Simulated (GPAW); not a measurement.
Consider CaF2 (Fluorite, Fm-3m).

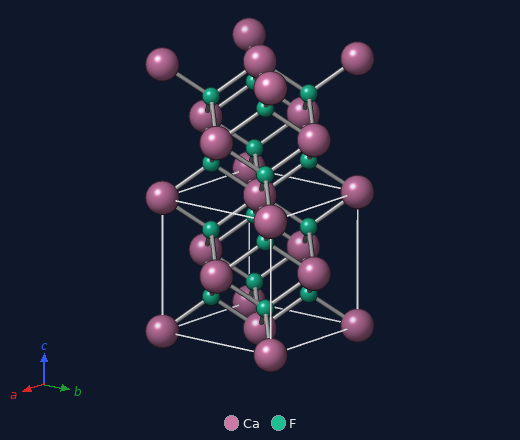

The structure (calcium pink, fluorine teal). 1×1×2 conventional cells are drawn. Some periodic images of atoms are drawn too.

```cif
data_structure
_symmetry_space_group_name_H-M 'P 1'
_symmetry_Int_Tables_number 1
_cell_length_a 3.8622
_cell_length_b 3.8622
_cell_length_c 3.8622
_cell_angle_alpha 60.000
_cell_angle_beta 60.000
_cell_angle_gamma 60.000
_cell_volume 40.74
loop_
_atom_site_label
_atom_site_type_symbol
_atom_site_fract_x
_atom_site_fract_y
_atom_site_fract_z
_atom_site_occupancy
Ca1 Ca 0.00000 0.00000 0.00000 1
F2 F 0.75000 0.75000 0.75000 1
F3 F 0.25000 0.25000 0.25000 1
```

Absorber: atom 2, with 4 Ca at 2.37 Å (tetrahedral, site symmetry -43m). Method: GPAW, PBE, full core hole (charged cell), 12-atom cell with 5.5 Å between holes, 5×5×5 k points, dipole transitions, Gaussian full width 0.9 eV up to 4 eV, rising linearly to 3.5 eV at 25 eV.

Q: Predict the near-edge structure at the F K edge.

Main maxima up to 24 eV above the zero (height): 1.5 eV (2.15), 3.4 eV (2.61), 7.5 eV (1.56), 10.0 eV (1.19) and 17.9 eV (1.06). A K edge sees empty p states on the absorber. The total-energy difference plus the lowest empty eigenvalue puts the zero at 696.07 eV. One term is added: -9.97 eV, since the hole is spin-paired here and a spin-polarised one costs that much less in the free atom (computed apart). The photon energy is then 686.10 eV. The functional and the charged cell's background leave an error of a few eV in such absolute values.

The F K spectrum (energy from the lowest empty level; intensity scaled to a mean of 1 over the first 20 eV):

```tsv
E (eV)	intensity
-2.0	0.00
-0.5	0.00
1.0	1.23
2.5	1.04
4.0	1.27
5.5	0.45
7.0	1.31
8.5	1.04
10.0	1.19
11.5	0.90
13.0	0.73
14.5	0.79
16.0	0.83
17.5	1.04
19.0	0.89
20.5	0.54
22.0	0.41
23.5	0.50
25.0	0.82
26.5	1.22
28.0	1.48
29.5	1.49
```

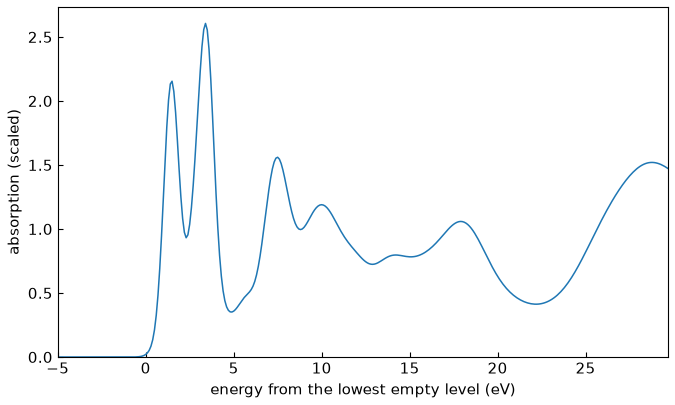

The F K edge.

The holes are only 5.5 Å apart, so the shape is probably not converged with cell size; no larger cell was run here. The mesh is coarse (0.23 Å⁻¹ between points), so small maxima may be mesh ripples. The structure is a published determination, not relaxed.

Measured cost of the runs behind these results (GPAW, PBE, CaF2, cutoff 500 eV), all on 4 MPI ranks of Intel Xeon Platinum 8488C (Sapphire Rapids), shared host:

| run | atoms | k-mesh | spectrum's k-mesh | empty bands | core hole | wall time |
| --- | --- | --- | --- | --- | --- | --- |
| SCF | 3 | 8×8×8 | – | – | – | 5.2 s |
| core-level spectrum | 12 | 3×3×3 | 5×5×5 | 100 | FCH | 47 s |

[Banner, clock and machine lines of the logs are left out without a mark of their own.]

[Logs are printed without paths, hosts, clocks, repeated set-up lines and the standing remarks that a program may print on its own settings, such as how far it seeks lower states.]

[Hosts, paths, dates, database ids (printed as entryN), source tags and the programs' standing remarks are cut or masked in the printed files.]

[Lists of maxima count a maximum above −3 eV only where it reaches 4 % of the highest in the window and stands out from its surroundings by 2 % of it (1.5 % where it reaches 55 %); shoulders and weaker maxima are passed over, and of the rest the first, up to two pre-edge ones and the few strongest are named.]
